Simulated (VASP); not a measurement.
## Lattice of Nb across functionals and dispersion corrections

How close do the usual functionals, with and without dispersion, come to the cell of Nb? The levels: LDA, PBEsol, PBE, r2SCAN, PBE + D3(BJ), r2SCAN + rVV10, PBEsol + D3(BJ) and RPBE. LASPH is on for some levels and off for others; the table marks which. The start is a cell from a database of measured crystal structures.

Main program and level: VASP 6.6.1; LDA; plane waves and PAW (Nb_sv), in the first sound run; inputs show where later runs differ.

The experiments to compare with:

For Nb (commercial niobium raw powder with minor carbide and oxide phases), “Metal-Ceramic Beads Based on Niobium and Alumina Produced by Alginate Gelation” (2021, pmc:8509643) gives, by powder XRD, Rietveld refinement: lattice constant a (a of elemental niobium) 3.3058 Å [Commercial niobium powder with minor Nb2C and NbO; possible dissolved interstitial …].

Most raw output is cut from this account.

### 1. Set-up

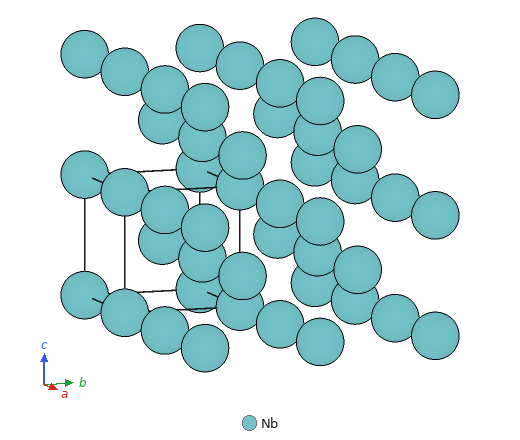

Start, viewed slightly off an axis; niobium teal. 3×2×2 cells are drawn. This picture shows the conventional cell, with its axes. Some periodic images of atoms are drawn too.

Structure file:

```cif
data_structure
_symmetry_space_group_name_H-M 'P 1'
_symmetry_Int_Tables_number 1
_cell_length_a 2.8589
_cell_length_b 2.8589
_cell_length_c 2.8589
_cell_angle_alpha 109.471
_cell_angle_beta 109.471
_cell_angle_gamma 109.471
_cell_volume 17.99
loop_
_atom_site_label
_atom_site_type_symbol
_atom_site_fract_x
_atom_site_fract_y
_atom_site_fract_z
_atom_site_occupancy
Nb1 Nb 0.00000 0.00000 0.00000 1
```

### 2. Relaxation with LDA

The start need not lie at this functional's minimum. ISIF = 3 frees volume, shape and positions, and EDIFFG sets the threshold on forces and stress at which the search stops. LDA, the lowest rung, knows the local density alone.

The input, INCAR:

```
SYSTEM = Nb
PREC = Accurate
ENCUT = 520
EDIFF = 1E-06
NELM = 100
ISMEAR = -1
SIGMA = 0.05
LREAL = .FALSE.
ALGO = Normal
GGA = CA
NBANDS = 12
LORBIT = 11
LWAVE = .FALSE.
LCHARG = .FALSE.
KPAR = 2
IBRION = 2
NSW = 60
ISIF = 3
EDIFFG = -0.01
```

The input, POSCAR:

```
Nb
1.0
   -1.6506050000      1.6506050000      1.6506050000
    1.6506050000     -1.6506050000      1.6506050000
    1.6506050000      1.6506050000     -1.6506050000
Nb
1
Direct
    0.0000000000      0.0000000000      0.0000000000
```

The input, KPOINTS:

```
Automatic mesh
0
Gamma
9 9 9
0 0 0
```

Potentials, in the order of the species: Nb_sv (PBE family, release 64).

Command:

```bash
> mpirun -np 2 vasp_std
```

Elapsed: 14 s, on 2 MPI ranks of AMD EPYC 7R43, shared host; peak memory 0.21 GiB; 27 s of CPU time.

This run has no spin polarisation. Its electron count is odd, so without a moment it is a metal by construction. The k-mesh is coarse for a metal. The PAW data sets were made with PBE, though LDA sets exist; this is a small mismatch. The run keeps the 48 symmetry operations of its start, so it cannot find a distortion of lower symmetry.

Step by step:

```tsv
step	energy less that of the first step (eV)	largest force (eV/Å)	pressure (GPa)	volume (Å³)
1	0.0000	0.0000	-8.77	17.99
2	0.0784	0.0000	22.83	15.54
3	-0.0248	0.0000	-0.32	17.14
4	-0.0249	0.0000	-0.03	17.12
```

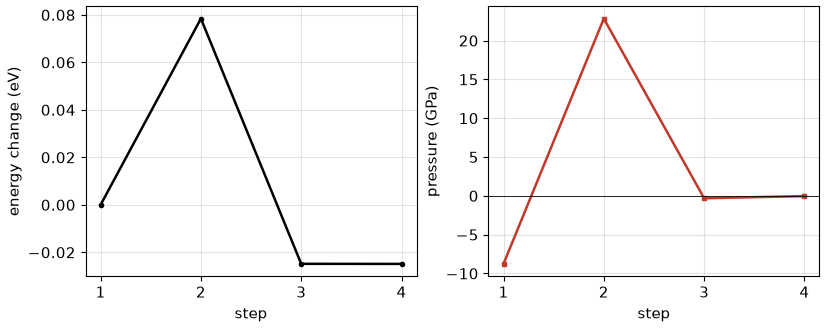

Energy and pressure along the relaxation.

```tsv
conventional cell, symmetrised	before	after	change
a (Å)	3.301	3.247	-1.6 %
b (Å)	3.301	3.247	-1.6 %
c (Å)	3.301	3.247	-1.6 %
volume (Å³/atom)	17.99	17.12	-4.8 %
```

Final coordinates:

```xyz
1
Lattice="-1.6236 1.6236 1.6236 1.6236 -1.6236 1.6236 1.6236 1.6236 -1.6236" Properties=species:S:1:pos:R:3 pbc="T T T"
Nb    0.0000    0.0000    0.0000
```

Numbers from this step:

```
electrons                       : 13
bands                           : 12
irreducible k-points            : 35
symmetry operations             : 48
free energy (TOTEN)             : -11.32 eV
energy at zero smearing         : -11.31 eV
Fermi energy                    : 11.68 eV
pressure                        : -0.03424 GPa
metallic                        : yes
SCF cycles over all ionic steps : 37
```

It ends with forces that vanish by symmetry and a pressure of -0.03 GPa. The volume lies -4.8 % from that of the database's start, which holds the thermal and zero-point expansion of its experiment. LDA is known to overbind. The conventional cell has a = 3.247 Å.

### 3. Relaxation with PBEsol

This step: PBEsol; plane waves and PAW (Nb_sv) (VASP 6.6.1).

PBEsol restores the gradient expansion of exchange and is tuned for the cells of solids.

Edit INCAR of step 2 so:

```diff
@@ -9,3 +9,3 @@
 ALGO = Normal
-GGA = CA
+GGA = PS
 NBANDS = 12
```

POSCAR is that of step 2.

KPOINTS is that of step 2.

Command:

```bash
> mpirun -np 2 vasp_std
```

It took 15 s on 2 MPI ranks; peak memory 0.23 GiB; 29 s of CPU time.

The PAW data sets were made with PBE, which is usual practice but a small mismatch for other functionals.

The steps of the relaxation:

```tsv
step	energy less that of the first step (eV)	largest force (eV/Å)	pressure (GPa)	volume (Å³)
1	0.0000	0.0000	-5.24	17.99
2	0.0241	0.0000	11.60	16.50
3	-0.0089	0.0000	-0.10	17.46
4	-0.0089	0.0000	0.01	17.45
```

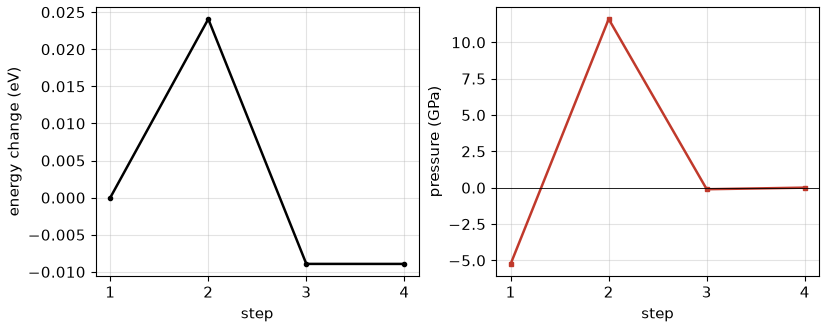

Energy and pressure along the relaxation.

```tsv
conventional cell, symmetrised	before	after	change
a (Å)	3.301	3.268	-1.0 %
b (Å)	3.301	3.268	-1.0 %
c (Å)	3.301	3.268	-1.0 %
volume (Å³/atom)	17.99	17.45	-3.0 %
```

Final coordinates:

```
Nb
1.0
    -1.63408    1.63408    1.63408
     1.63408   -1.63408    1.63408
     1.63408    1.63408   -1.63408
Nb
1
Direct
  0.00000 0.00000 0.00000
```

Numbers from this step:

```
free energy (TOTEN)     : -10.97 eV
energy at zero smearing : -10.96 eV
Fermi energy            : 11.50 eV
pressure                : 0.005307 GPa
```

It ends at 17.45 Å³/atom, -3.0 % from the start, with 0.01 GPa left. The conventional cell has a = 3.268 Å.

### 4. Relaxation with PBE

This step: PBE; plane waves and PAW (Nb_sv) (VASP 6.6.1).

PBE, the usual starting point, adds the gradient of the density.

Edit INCAR of step 3 so:

```diff
@@ -9,3 +9,3 @@
 ALGO = Normal
-GGA = PS
+GGA = PE
 NBANDS = 12
```

POSCAR is that of step 3.

KPOINTS is that of step 3.

Command:

```bash
> mpirun -np 2 vasp_std
```

Wall time 12 s (2 MPI ranks); peak memory 0.22 GiB.

Relaxation path:

```tsv
step	energy less that of the first step (eV)	largest force (eV/Å)	pressure (GPa)	volume (Å³)
1	0.0000	0.0000	0.78	17.99
2	0.0004	0.0000	-1.38	18.22
3	-0.0002	0.0000	-0.01	18.07
```

```tsv
conventional cell, symmetrised	before	after	change
a (Å)	3.301	3.306	+0.2 %
b (Å)	3.301	3.306	+0.2 %
c (Å)	3.301	3.306	+0.2 %
volume (Å³/atom)	17.99	18.07	+0.5 %
```

Final coordinates:

```xyz
1
Lattice="-1.6531 1.6531 1.6531 1.6531 -1.6531 1.6531 1.6531 1.6531 -1.6531" Properties=species:S:1:pos:R:3 pbc="T T T"
Nb    0.0000    0.0000    0.0000
```

It ends at 18.07 Å³/atom, +0.5 % from the start, with -0.01 GPa left. The conventional cell has a = 3.306 Å.

### 5. Relaxation with r2SCAN

This step: r2SCAN; plane waves and PAW (Nb_sv) (VASP 6.6.1).

r2SCAN adds the kinetic-energy density, costs more than a GGA and is run with LASPH.

Edit INCAR of step 4 so:

```diff
@@ -9,3 +9,4 @@
 ALGO = Normal
-GGA = PE
+METAGGA = R2SCAN
+LASPH = .TRUE.
 NBANDS = 12
```

POSCAR is that of step 4.

KPOINTS is that of step 4.

Command:

```bash
> mpirun -np 2 vasp_std
```

Wall time 55 s (2 MPI ranks); peak memory 0.23 GiB; 1.8 min of CPU time.

Little changed from the start: no atom moved by 0.005 Å and no cell edge by 0.1 %.

It ends at 17.96 Å³/atom, -0.1 % from the start, with 0.04 GPa left. The conventional cell has a = 3.300 Å.

### 6. Relaxation with PBE + D3(BJ)

This step: PBE with D3(BJ); plane waves and PAW (Nb_sv) (VASP 6.6.1).

A dispersion term adds the long-range attraction that semilocal functionals lack. D3 with Becke-Johnson damping keeps a finite attraction at short range.

Edit INCAR of step 5 so:

```diff
@@ -9,4 +9,4 @@
 ALGO = Normal
-METAGGA = R2SCAN
-LASPH = .TRUE.
+GGA = PE
+IVDW = 12
 NBANDS = 12
```

POSCAR is that of step 5.

KPOINTS is that of step 5.

Command:

```bash
> mpirun -np 2 vasp_std
```

The job ended after 16 s (2 MPI ranks; peak memory 0.25 GiB).

Dispersion corrections of this kind ignore metallic screening and tend to overbind metals.

It ends at 17.36 Å³/atom, -3.5 % from the start, with 0.00 GPa left. The conventional cell has a = 3.262 Å. Against plain PBE, the dispersion term moves a by -1.3 %.

### 7. Relaxation with r2SCAN + rVV10

This step: r2SCAN with rVV10; plane waves and PAW (Nb_sv) (VASP 6.6.1).

LUSE_VDW switches on a nonlocal correlation term for dispersion.

Edit INCAR of step 6 so:

```diff
@@ -9,4 +9,8 @@
 ALGO = Normal
-GGA = PE
-IVDW = 12
+METAGGA = R2SCAN
+LUSE_VDW = .TRUE.
+IVDW_NL = 2
+BPARAM = 11.95
+CPARAM = 0.0093
+LASPH = .TRUE.
 NBANDS = 12
```

POSCAR is that of step 6.

KPOINTS is that of step 6.

Command:

```bash
> mpirun -np 2 vasp_std
```

Elapsed: 1.7 min, on 2 MPI ranks; peak memory 0.37 GiB.

It ends at 17.84 Å³/atom, -0.8 % from the start, with 0.00 GPa left. The conventional cell has a = 3.292 Å. Against plain r2SCAN, the dispersion term moves a by -0.2 %.

### 8. Relaxation with PBEsol + D3(BJ)

This step: PBEsol with D3(BJ); plane waves and PAW (Nb_sv) (VASP 6.6.1).

Edit INCAR of step 7 so:

```diff
@@ -9,8 +9,4 @@
 ALGO = Normal
-METAGGA = R2SCAN
-LUSE_VDW = .TRUE.
-IVDW_NL = 2
-BPARAM = 11.95
-CPARAM = 0.0093
-LASPH = .TRUE.
+GGA = PS
+IVDW = 12
 NBANDS = 12
```

POSCAR is that of step 7.

KPOINTS is that of step 7.

Command:

```bash
> mpirun -np 2 vasp_std
```

Elapsed: 17 s, on 2 MPI ranks; peak memory 0.23 GiB; 32 s of CPU time.

It ends at 16.79 Å³/atom, -6.6 % from the start, with -0.08 GPa left. The conventional cell has a = 3.227 Å. Against plain PBEsol, the dispersion term moves a by -1.3 %.

### 9. Relaxation with RPBE

This step: RPBE; plane waves and PAW (Nb_sv) (VASP 6.6.1).

RPBE by itself binds more weakly than PBE and expands cells.

Edit INCAR of step 8 so:

```diff
@@ -9,4 +9,3 @@
 ALGO = Normal
-GGA = PS
-IVDW = 12
+GGA = RP
 NBANDS = 12
```

POSCAR is that of step 8.

KPOINTS is that of step 8.

Command:

```bash
> mpirun -np 2 vasp_std
```

Wall time 12 s (2 MPI ranks); peak memory 0.21 GiB.

It ends at 18.38 Å³/atom, +2.2 % from the start, with -0.06 GPa left. The conventional cell has a = 3.325 Å.

### 10. The cells as a table

This step: relaxed cells at several levels; plane waves and PAW (VASP 6.6.1).

No new run; the numbers come from the runs before.

Lengths are those of the conventional cell; cost is the wall time of each run, as given at its step, times its ranks, without the set-up around it; LASPH differs between rows, which moves results and costs too. Results by level, by row:

```tsv
level	volume (Å³/atom)	change from the start (%)	a (Å)	cost (core minutes)	LASPH
LDA	17.12	-4.8	3.247	0.467	off
PBEsol	17.45	-3	3.268	0.5	off
PBE	18.07	0.5	3.306	0.387	off
r2SCAN	17.96	-0.1	3.3	1.83	on
PBE + D3(BJ)	17.36	-3.5	3.262	0.54	off
r2SCAN + rVV10	17.84	-0.8	3.292	3.43	on
PBEsol + D3(BJ)	16.79	-6.6	3.227	0.553	off
RPBE	18.38	2.2	3.325	0.413	off
```

### 11. Summary of results

```json
{"volume, LDA": "17.12 Å³/atom", "volume, PBEsol": "17.45 Å³/atom", "volume, PBE": "18.07 Å³/atom", "volume, r2SCAN": "17.96 Å³/atom", "volume, PBE + D3(BJ)": "17.36 Å³/atom", "volume, r2SCAN + rVV10": "17.84 Å³/atom", "volume, PBEsol + D3(BJ)": "16.79 Å³/atom", "volume, RPBE": "18.38 Å³/atom"}
```

What this shows: For Nb the levels give volumes between 16.79 Å³/atom (PBEsol + D3(BJ)) and 18.38 Å³/atom (RPBE), a spread of 9.5 %, while the cost of the finished runs spans a factor of 8.9. Within 1 % of experiment on every length: PBE, r2SCAN, r2SCAN + rVV10 and RPBE. The nearest, PBE, is among the cheap ones. Thermal and zero-point expansion, often some tenths of a per cent in length, bear on this order: with the measured lengths lowered by an assumed 0.4 % the nearest becomes r2SCAN + rVV10. The costs hold the number of ionic steps as well as the price of the functional. The closing table has room for seven levels; RPBE stands in the table of levels alone. Adding D3(BJ) to PBE changes the volume by -3.9 % (a by -1.3 %). Adding rVV10 to r2SCAN changes the volume by -0.7 % (a by -0.2 %). Adding D3(BJ) to PBEsol changes the volume by -3.8 % (a by -1.3 %). Pairwise corrections of the D and TS kind ignore the screening in a metal, so they may overbind here. Within 0.02 Å all end in space group Im-3m; the runs can't lower the symmetry of the start. The k-sampling is coarse for a metal, so the Fermi level, pressures and the shape of the cell carry errors. LASPH is on for some levels and off for others, so differences between them are not the functional's alone. Each is a single relaxation on the plane waves of the start cell, so larger changes of volume carry a basis-set error that was not tested here.

Computed beside measured:

| quantity | measured | LDA | PBEsol | PBE | r2SCAN | PBE + D3(BJ) | r2SCAN + rVV10 | PBEsol + D3(BJ) |
| --- | --- | --- | --- | --- | --- | --- | --- | --- |
| lattice constant a (Å) | 3.3058 | 3.247 (-1.8 %) | 3.268 (-1.1 %) | 3.306 (+0.0 %) | 3.300 (-0.2 %) | 3.262 (-1.3 %) | 3.292 (-0.4 %) | 3.227 (-2.4 %) |

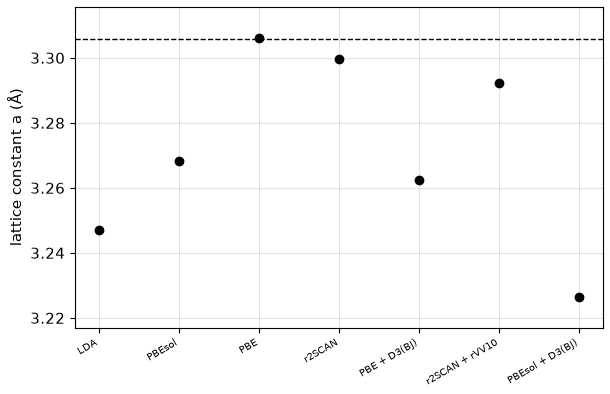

The lattice constant a by level; the dashed line is the measured value.

Measured values from pmc:8509643 (2021).

How well it matches: For the lattice constant a, of the levels listed nearest comes PBE (+0.0 %, good agreement) and farthest PBEsol + D3(BJ) (-2.4 %, a clear miss). The grades are ours: good and fair within 0.7 and 1.5 % for the lattice constant a. Zero-point motion and thermal expansion are not in the computed lattice constants.

[Lines on the potential files, build, host, timing and source positions are cut from VASP's logs without a mark.]

[Logs are printed without paths, hosts, clocks, repeated set-up lines and the standing remarks that a program may print on its own settings, such as how far it seeks lower states.]

[Hosts, paths, dates, database ids (printed as entryN), source tags and the programs' standing remarks are cut or masked in the printed files.]

[A measured line is paired with the nearest computed mode of its activity, which favours agreement.]

[In band tables of VASP the shares of atoms and orbitals are scaled to a sum of 1 inside the atoms' spheres.]
